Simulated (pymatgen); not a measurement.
# Cs₂Ni₃S₄: X-ray and neutron lines compared

Cs₂Ni₃S₄, orthorhombic, space group Fmmm (No. 69); a = 5.975 Å, b = 10.134 Å and c = 14.692 Å (computed by DFT). Both patterns were computed from this one structure by kinematic theory, for Cu Kα₁ radiation (1.5406 Å) and neutrons of 2.52 Å (nuclear scattering alone). The axis Q = 4π sin θ/λ doesn’t depend on the wavelength, so lines of the same planes stand at the same place.

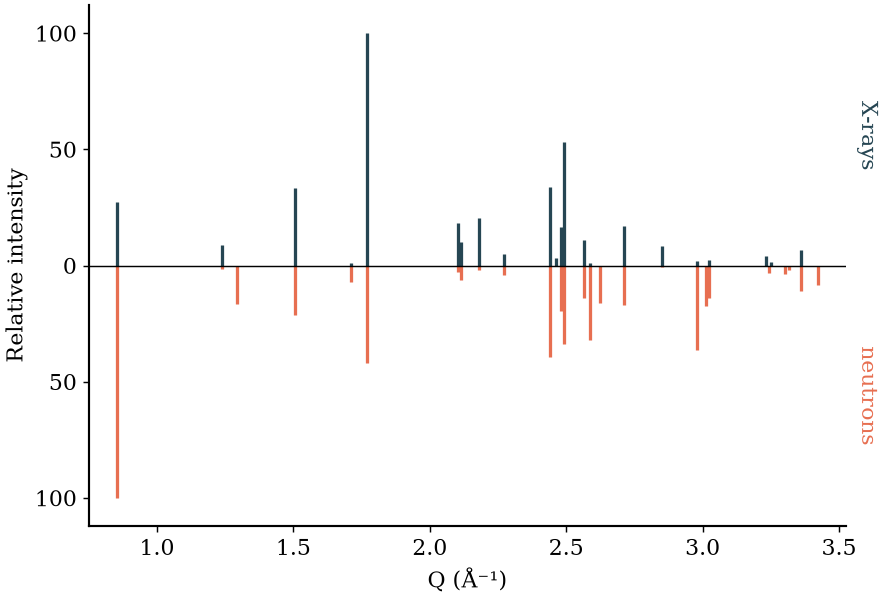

In the range that both cover, (113) (d = 3.548 Å) is the strongest line with X-rays and (002) (d = 7.346 Å) with neutrons. (002) goes from 27 % with X-rays to 100 % with neutrons. (113) goes from 100 % with X-rays to 42 % with neutrons. X-rays scatter from electrons, so Cs with 55 of them outweighs S with 16, and the atoms' scattering falls off towards high Q. Neutrons scatter from nuclei, without such a fall-off, and with scattering lengths that have nothing to do with the number of electrons: 5.4 fm for Cs, 10.3 fm for Ni and 2.8 fm for S. Both patterns are scaled to their strongest line in the range shown; lines under about 1 % are missing. The run says nothing on whether this crystal structure is the stable one.

Run times and hardware (pymatgen, Cs2Ni3S4), all on 1 thread of Arm Neoverse V2, shared host:

| run | wall time |
| --- | --- |
| X-ray powder pattern | 1.7 s |
| neutron powder pattern | 1.3 s |
